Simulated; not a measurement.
# Al: symmetry broken, then relaxed, part 2 of 2

Aim: for Al, disturb the structure and relax it again.

DFT PBEsol, scalar-relativistic, plane waves, PAW. The steps go on from the part before.

### 5 Relaxation of the disturbed structure

Input file input.yaml:

```yaml
crystal:
  lattice:
    - [0.0, -3.2128780077, 0.0]
    - [-3.2128780077, 0.0, 0.0]
    - [0.0, 0.0, -3.2128780077]
  atoms:
    - { symbol: Al, position: [0.3671653262, 0.4722553433, 0.6371866472] }
    - { symbol: Al, position: [0.1328346738, 0.0277446567, -0.1371866472] }
basis:
  ecutwfc: 420
kpoints:
  mp_grid: { grid: [10, 10, 10] }
hamiltonian:
  xc: pbesol
scf:
  occupations: { method: gaussian, width: 0.15 }
output:
  forces: true
  stress: true
  eigenvalues: true
  write_density: true
  write_potential: true
  elf: true
  volumetric_format: npy
relax:
  adjacent_minimum: "off"
  f_tol: 0.01
  max_steps: 80
```

On the command line:

```sh
dft run input.yaml --threads 1 --pin off --max-ram 2560MiB --backend cpu --events-out ev --progress --plain --runs-dir out
```

Output:

```text
Warning: output.stress: scf.convergence.dr2_threshold = 1e-7 eV (the SCF's general default) is looser than the 2e-10 eV advised for a printed stress (1e-10 eV for each atom of the cell: 2). What an SCF threshold leaves in a stress goes as its square root, and in the free energy as the threshold itself, and one threshold admits the most on a small cell: of the crystals measured, under no hybrid functional and no lock of the moments, on runs that ended without the residual-converged pass, on stresses that held no estimate of that error, the worst erred by over 100 MPa in a component at 1e-7 eV an atom and by under 5 at 1e-10. Every solve of this run answers to scf.convergence.dr2_threshold, and the tensor of one is reported: a single SCF on the reported geometry and on this run's grids (its basis.xc_grid and basis.ecutrho_ratio typed), with scf.convergence.dr2_threshold at 2e-10 eV or tighter, prints it and tightens no other solve. Else set scf.convergence.dr2_threshold to 2e-10 eV or tighter. The threshold is an SCF's pass mark: one that does not reach it within its budget of iterations ends unconverged, or closes short of it on a stop that the run arms, and scf.convergence.dr2_threshold's page says what that costs each kind of run
Warning: RAYON_NUM_THREADS=1 ignored (pool sized by the plan → 1); use --threads N
Engine: dft, x86_64-unknown-linux-gnu
Pseudopotentials: kind: paw
Pseudopotential: Al, paw, valence charge 3, recommended cutoff 420 eV (normal), Al.paw
Functional definition: PBEsol
  exchange = pbesol_x
  correlation = pbesol_c
Crystal: 2 atoms, lattice volume = 33.165 Å³
Basis set: ecut = 420 eV, 619 PW (Γ), exchange–correlation on 48×48×48 points (8 copies of the dense FFT grid, shifted against one another)
Bands: 7, of which v1, the nominal top of the filled ones, is band 3 counted from 1 (2 counted from 0)
Symmetry: 2 space group operations
Space group: P-1 (ITA 2), of the structure as read, at distance tolerance 3.2e-5 Å
k-points: 504 of 1000
Non-local potential: Al, projectors of the file, l = 0: 2, l = 1: 2, l = 2: 1
PAW form: soft (Blöchl's): semilocal exchange-correlation on the pseudo side does not see the compensation charge
PAW frozen core: Al, regenerated for the run's functional, and the local potential with it (the file was generated under x = pbe(κ = 0.804, μ = 0.2195149727645171), c = pbe(β = 0.06672455060314922))
PAW one-centre angular grid: Al, 110 points (default); XC on 64 Gauss nodes
Initial density: superposition of atomic densities (neutral atoms: chi_scale 0, normalization atom), corrected by the library's trained network
Initial wavefunctions: pseudopotential atomic-orbital guess
Functional: x = pbesol(κ = 0.804, μ = 0.12345679012345678), c = pbesol(β = 0.046)
SCF iter   1: F=—  HF=-1042.586764 eV  |F-HF|=—  |Δ(HF+E_count)|=         —  Δρ=4.16e-3  dr2=7.28e-3  ethr=1.77e-3  ⟨swp⟩=5.4  Hψ=32096  notcnv=0
preconditioner: auto → none  [metal: Δε(μ)=0.012 eV  Ē_g=8.767 eV  σ=0.150 eV  W_gap=0.04  n_scr=6 (ndim 8)  ℏωp=15.8 eV  f_vac=0.000  D(μ)=0.80/eV (n_scr^D=6)  sad-step TF]
SCF iter   2: F=—  HF=-1042.585412 eV  |F-HF|=—  |Δ(HF+E_count)|=   1.35e-3  Δρ=2.15e-3  dr2=1.90e-3  ethr=1.21e-4  ⟨swp⟩=1.0  Hψ=7560  notcnv=0
SCF iter   3: F=—  HF=-1042.584938 eV  |F-HF|=—  |Δ(HF+E_count)|=   4.73e-4  Δρ=2.17e-4  dr2=1.92e-5  ethr=3.16e-5  ⟨swp⟩=2.0  Hψ=4849  notcnv=0
iter 4 did not close the SCF: its close was put off for the readings that it lacked (scf_convergence_deferred on its scf_iter line)
SCF iter   4: F=-1042.584932 eV  HF=-1042.584934 eV  |F-HF|=1.74e-6  |Δ(HF+E_count)|=   4.27e-6  Δρ=6.58e-5  dr2=2.48e-6  ethr=3.20e-7  ⟨swp⟩=2.2  Hψ=4918  notcnv=0
iter 5 did not close the SCF: its close was put off for the readings that it lacked (scf_convergence_deferred on its scf_iter line)
SCF iter   5: F=-1042.584933 eV  HF=-1042.584933 eV  |F-HF|=4.91e-8  |Δ(HF+E_count)|=   8.95e-7  Δρ=1.22e-5  dr2=7.44e-8  ethr=4.14e-8  ⟨swp⟩=2.0  Hψ=4729  notcnv=0
SCF iter   6: F=-1042.584933 eV  HF=-1042.584933 eV  |F-HF|=2.35e-10  |Δ(HF+E_count)|=   2.70e-8  Δρ=1.71e-6  dr2=9.15e-10  ethr=1.24e-9  ⟨swp⟩=6.4  Hψ=19615  notcnv=0
SCF 1 converged in 6 iterations: F = -1042.584933 eV  dr2 = 9.15e-10
relax step   1: F+E_penalty+E_count = -1042.58493305 eV  Δ(F+E_penalty+E_count) = +0.000e0 eV  max|allowed force component| = 9.713e0 eV/Å  Δτ_max = 0.0000 Å  (6 SCF iters, dr2 threshold 2.50e-6 eV, accepted)
Initial density: handed on by an earlier stage of this run
Initial wavefunctions: those handed on with the density
iter 1 solved again at ethr=8.14e-4 eV; its pass at ethr=3.10e-3 eV (dr2=4.88e-2 eV) is discarded
SCF iter   1: F=—  HF=-1046.720687 eV  |F-HF|=—  |Δ(HF+E_count)|=         —  Δρ=1.28e-2  dr2=4.84e-2  ethr=8.14e-4  ⟨swp⟩=1.0  Hψ=35017  notcnv=0  defer=41
preconditioner: auto → none  [metal: Δε(μ)=0.008 eV  Ē_g=8.779 eV  σ=0.150 eV  W_gap=0.03  n_scr=6 (ndim 8)  ℏωp=15.8 eV  f_vac=0.000  D(μ)=0.87/eV (n_scr^D=6)]
SCF iter   2: F=—  HF=-1046.701743 eV  |F-HF|=—  |Δ(HF+E_count)|=   1.89e-2  Δρ=5.43e-3  dr2=4.92e-3  ethr=8.07e-4  ⟨swp⟩=1.6  Hψ=4081  notcnv=0  defer=41
SCF iter   3: F=—  HF=-1046.699908 eV  |F-HF|=—  |Δ(HF+E_count)|=   1.83e-3  Δρ=1.20e-3  dr2=2.27e-4  ethr=8.20e-5  ⟨swp⟩=1.0  Hψ=3458  notcnv=0  defer=41
SCF iter   4: F=-1046.699865 eV  HF=-1046.699865 eV  |F-HF|=9.60e-8  |Δ(HF+E_count)|=   4.32e-5  Δρ=7.44e-5  dr2=1.27e-6  ethr=1.67e-6  ⟨swp⟩=9.0  Hψ=27418  notcnv=0
SCF 2 converged in 4 iterations: F = -1046.699865 eV  dr2 = 1.27e-6
relax step   2: F+E_penalty+E_count = -1046.69986502 eV  Δ(F+E_penalty+E_count) = -4.115e0 eV  max|allowed force component| = 4.774e0 eV/Å  Δτ_max = 0.1970 Å  (4 SCF iters, dr2 threshold 1.00e-4 eV, accepted)
iter 1 solved again at ethr=1.58e-3 eV; its pass at ethr=3.10e-3 eV (dr2=9.47e-2 eV) is discarded
SCF iter   1: F=—  HF=-1048.465510 eV  |F-HF|=—  |Δ(HF+E_count)|=         —  Δρ=1.37e-2  dr2=9.41e-2  ethr=1.58e-3  ⟨swp⟩=1.0  Hψ=34296  notcnv=0  defer=16
preconditioner: auto → none  [metal: Δε(μ)=0.006 eV  Ē_g=8.773 eV  σ=0.150 eV  W_gap=0.02  n_scr=6 (ndim 8)  ℏωp=15.8 eV  f_vac=0.000  D(μ)=1.18/eV (n_scr^D=6)]
SCF iter   2: F=—  HF=-1048.431210 eV  |F-HF|=—  |Δ(HF+E_count)|=   3.43e-2  Δρ=4.29e-3  dr2=4.10e-3  ethr=1.57e-3  ⟨swp⟩=2.4  Hψ=5023  notcnv=0  defer=16
SCF iter   3: F=—  HF=-1048.430283 eV  |F-HF|=—  |Δ(HF+E_count)|=   9.28e-4  Δρ=1.37e-3  dr2=3.40e-4  ethr=6.84e-5  ⟨swp⟩=1.2  Hψ=3798  notcnv=0  defer=56
SCF iter   4: F=-1048.430239 eV  HF=-1048.430239 eV  |F-HF|=5.86e-8  |Δ(HF+E_count)|=   4.41e-5  Δρ=4.02e-5  dr2=4.32e-7  ethr=1.67e-6  ⟨swp⟩=8.8  Hψ=26494  notcnv=0
SCF 3 converged in 4 iterations: F = -1048.430239 eV  dr2 = 4.32e-7
relax step   3: F+E_penalty+E_count = -1048.43023861 eV  Δ(F+E_penalty+E_count) = -1.730e0 eV  max|allowed force component| = 1.637e0 eV/Å  Δτ_max = 0.2000 Å  (4 SCF iters, dr2 threshold 1.00e-4 eV, accepted)
iter 1 solved again at ethr=1.46e-3 eV; its pass at ethr=3.10e-3 eV (dr2=8.75e-2 eV) is discarded
SCF iter   1: F=—  HF=-1048.926802 eV  |F-HF|=—  |Δ(HF+E_count)|=         —  Δρ=1.20e-2  dr2=8.73e-2  ethr=1.46e-3  ⟨swp⟩=1.0  Hψ=33988  notcnv=0  defer=13
preconditioner: auto → none  [metal: Δε(μ)=0.049 eV  Ē_g=8.805 eV  σ=0.150 eV  W_gap=0.18  n_scr=6 (ndim 8)  ℏωp=15.8 eV  f_vac=0.000  D(μ)=1.28/eV (n_scr^D=6)]
SCF iter   2: F=—  HF=-1048.896666 eV  |F-HF|=—  |Δ(HF+E_count)|=   3.01e-2  Δρ=3.60e-3  dr2=3.90e-3  ethr=1.45e-3  ⟨swp⟩=2.0  Hψ=4471  notcnv=0  defer=13
SCF iter   3: F=—  HF=-1048.896128 eV  |F-HF|=—  |Δ(HF+E_count)|=   5.38e-4  Δρ=1.17e-3  dr2=3.16e-4  ethr=6.49e-5  ⟨swp⟩=1.4  Hψ=3859  notcnv=0  defer=29
SCF iter   4: F=-1048.896118 eV  HF=-1048.896118 eV  |F-HF|=9.53e-8  |Δ(HF+E_count)|=   9.76e-6  Δρ=2.42e-5  dr2=2.33e-7  ethr=1.67e-6  ⟨swp⟩=9.1  Hψ=26502  notcnv=0
SCF 4 converged in 4 iterations: F = -1048.896118 eV  dr2 = 2.33e-7
relax step   4: F+E_penalty+E_count = -1048.89611823 eV  Δ(F+E_penalty+E_count) = -4.659e-1 eV  max|allowed force component| = 1.325e-1 eV/Å  Δτ_max = 0.2000 Å  (4 SCF iters, dr2 threshold 1.00e-4 eV, accepted)
SCF iter   1: F=—  HF=-1048.901955 eV  |F-HF|=—  |Δ(HF+E_count)|=         —  Δρ=1.52e-3  dr2=1.42e-3  ethr=2.47e-4  ⟨swp⟩=3.0  Hψ=17192  notcnv=0  defer=93
preconditioner: auto → none  [metal: Δε(μ)=0.073 eV  Ē_g=8.804 eV  σ=0.150 eV  W_gap=0.27  n_scr=6 (ndim 8)  ℏωp=15.8 eV  f_vac=0.000  D(μ)=1.28/eV (n_scr^D=6)]
SCF iter   2: F=—  HF=-1048.901479 eV  |F-HF|=—  |Δ(HF+E_count)|=   4.76e-4  Δρ=4.56e-4  dr2=6.35e-5  ethr=2.36e-5  ⟨swp⟩=1.0  Hψ=7560  notcnv=0  defer=93
SCF iter   3: F=—  HF=-1048.901487 eV  |F-HF|=—  |Δ(HF+E_count)|=   8.38e-6  Δρ=1.51e-4  dr2=5.46e-6  ethr=1.06e-6  ⟨swp⟩=1.0  Hψ=3438  notcnv=0  defer=93
SCF iter   4: F=-1048.901487 eV  HF=-1048.901487 eV  |F-HF|=2.56e-9  |Δ(HF+E_count)|=   9.56e-8  Δρ=2.82e-6  dr2=4.53e-9  ethr=1.83e-8  ⟨swp⟩=9.4  Hψ=24850  notcnv=0
SCF 5 converged in 4 iterations: F = -1048.901487 eV  dr2 = 4.53e-9
relax step   5: F+E_penalty+E_count = -1048.90148725 eV  Δ(F+E_penalty+E_count) = -5.369e-3 eV  max|allowed force component| = 2.315e-3 eV/Å  Δτ_max = 0.0261 Å  (4 SCF iters, dr2 threshold 1.10e-6 eV, accepted)
iter 1 solved again at ethr=7.78e-11 eV; its pass at ethr=3.10e-3 eV (dr2=4.67e-9 eV) is discarded
SCF iter   1: F=—  HF=-1048.901470 eV  |F-HF|=—  |Δ(HF+E_count)|=         —  Δρ=2.98e-6  dr2=4.68e-9  ethr=7.78e-11  ⟨swp⟩=1.0  Hψ=19181  notcnv=0
SCF iter   2: F=-1048.901487 eV  HF=-1048.901487 eV  |F-HF|=9.09e-13  |Δ(HF+E_count)|=   1.68e-5  Δρ=9.49e-7  dr2=2.15e-10  ethr=7.78e-11  ⟨swp⟩=6.9  Hψ=17610  notcnv=0
SCF 6 converged in 2 iterations: F = -1048.901487 eV  dr2 = 2.15e-10
relax step   6: F+E_penalty+E_count = -1048.90148726 eV  Δ(F+E_penalty+E_count) = -1.113e-9 eV  max|allowed force component| = 2.327e-3 eV/Å  Δτ_max = 0.0000 Å  (2 SCF iters, accepted)
SCF converged after 2 iterations
Free energy (F): -1048.901487 eV
Harris-Foulkes:  -1048.901487 eV  (|F-HF|=9.09e-13)
Internal energy: -1048.887069 eV  (E = F + TS)
E sigma→0 (E₀):  -1048.894278 eV
Entropy (-TS):   -0.014418 eV (-7.209 meV/atom)
Fermi energy:    7.865410 eV
--- Per-component energies (eV) ---
  E_band       = 20.715848
  E_kinetic    = 45.357392
  E_local      = 19.371002  (includes V_loc(G=0)·N_el)
  E_nonlocal   = 21.156930
  E_hartree    = 0.128038
  E_xc         = -78.730292
  E_vxc        = -58.184896  (∫ρ·V_xc dr)
  E_paw        = -909.413849  (= ΣΔE_a)
  E_vpaw       = -7.240655  (= ΣTr[D̂ρ^β])
  E_aug_tail   = -0.000005  (compensation charges beyond the density's cutoff)
  E_ewald      = -146.794563
  E_core_change = 0.038278  (= ΣΔE_core)
  E_smearing   = -0.014418  (= −TS)
  E_closure    = 0.000000  (closes the sum)
  Σ components = -1048.901487   (vs F -1048.901487, Δ=0.00e0)
--- Forces (eV/Å), atoms counted from 1 ---
  atom   1  Al    -0.00232682    -0.00203510     0.00104029
  atom   2  Al     0.00232682     0.00203510    -0.00104029
  max |Σ_I F_I| component: 0.00e0 eV/Å
--- Stress (GPa, compression-positive) ---
        0.323247       0.000024      -0.000005
        0.000024       0.323251       0.000004
       -0.000005       0.000004       0.323261
  P = ⅓ Tr σ = 0.3233 GPa (3.233 kbar)
--- Band table (eV; the first three rows and the last of 504) ---
  k-point 0: bands = ["-3.2522", "9.6910", "9.6910", "9.6910", "10.8037", "10.8037", "13.3564"]
  k-point 1: bands = ["-3.1089", "7.8356", "9.8156", "9.8156", "10.9472", "12.1319", "14.2464"]
  k-point 2: bands = ["-2.6798", "5.6245", "10.1909", "10.1909", "11.3776", "12.9307", "16.7362"]
  k-point 503: bands = ["6.8585", "6.8592", "6.8602", "6.8616", "6.8627", "6.8634", "8.1973"]
--- Relaxed structure (6 steps of the walk, 6 accepted, 0 SCFs on fresh bases) ---
  F+E_penalty+E_count = -1048.90148726 eV   max|allowed force component| = 2.327e-3 eV/Å
  atoms:
    - { symbol: Al, position: [0.4999166722755799, 0.4999047884834535, 0.5000426529989104] }
    - { symbol: Al, position: [8.332772441999147e-5, 9.521151654650134e-5, -4.2652998910492826e-5] }
```

Run time: 26 s. Hardware: 1 thread of Intel Xeon 6975P-C (Granite Rapids), shared host; peak memory 0.49 GiB.

The steps of the relaxation:

```
step  energy from step 1 (eV/cell)  largest force component (eV/Å)
   1                        0.0000                          9.7131
   2                       -4.1149                          4.7742
   3                       -5.8453                          1.6367
   4                       -6.3112                          0.1325
   5                       -6.3166                          0.0023
   6                       -6.3166                          0.0023
```

Step 1 is the start.

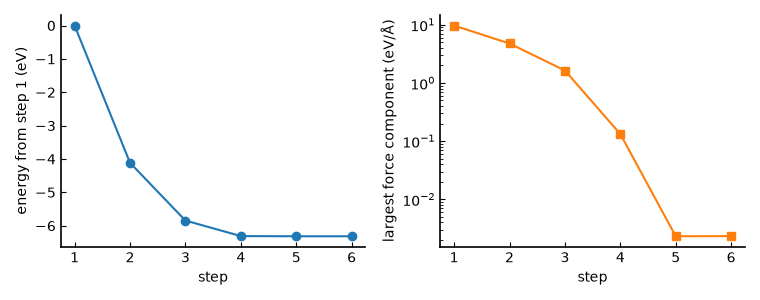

Energy and largest force along the relaxation.

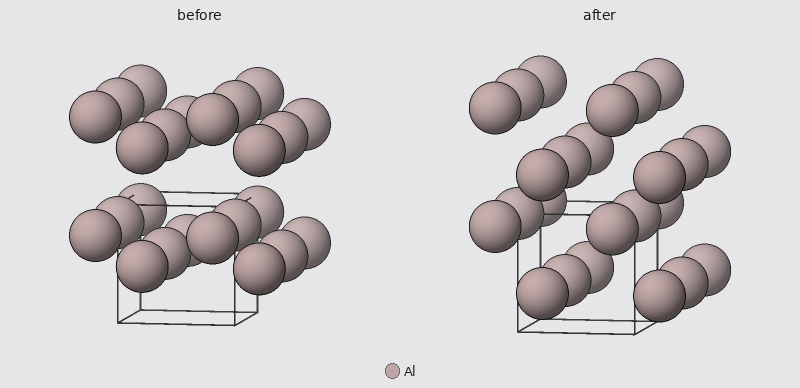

The structure before (left) and after (right) the relaxation, drawn at the same scale.

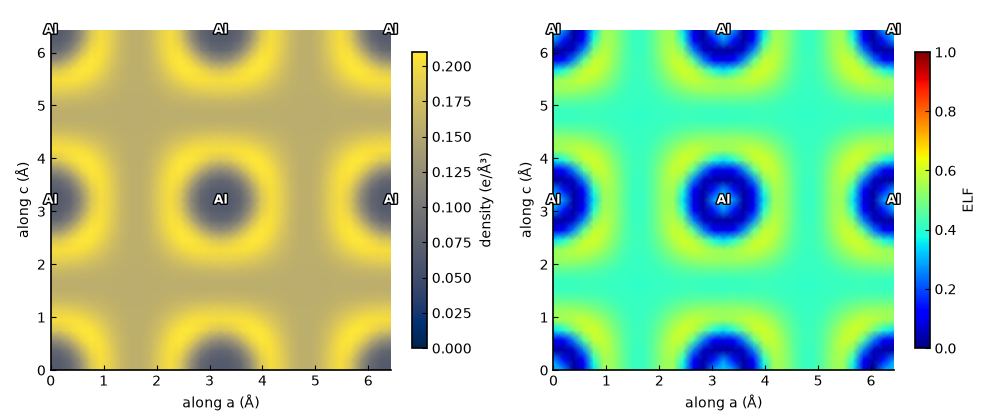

Density (left) and ELF (right) in a lattice plane of the grid's cell (edges 3.21 and 3.21 Å, at 0.000 of the third edge), which holds Al. Only atoms in the plane are labelled. Both are smooth fields of the valence electrons: close to the nuclei they are not physical.

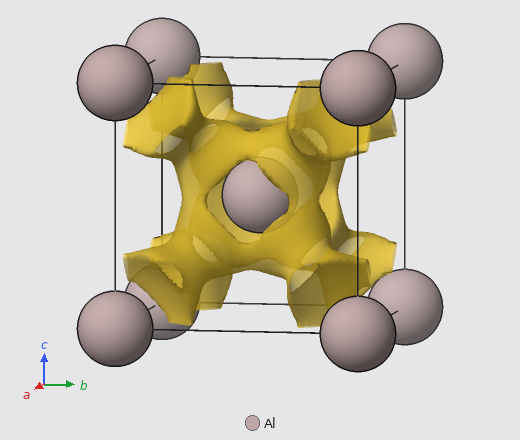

Surface of ELF = 0.59, drawn in one cell.

Outside the cores ELF peaks at 0.65 on the Al–Al line, 1.1 Å from Al.

### 6 Results

This closing draws on all 2 parts.

| quantity | value |
| --- | --- |
| cost of the disturbance | 3158.3 meV/atom |
| end of the relaxation, from the reference | +0.0 meV/atom |
| final space group | Im-3m (tolerance 0.05 Å; reference Im-3m) |

In words: It comes back to the reference (within 1.5 meV/atom), so the structure resists this disturbance. Where forces pass 15 eV/Å atoms stand far too close, the PAW spheres overlap strongly and those numbers are rough.
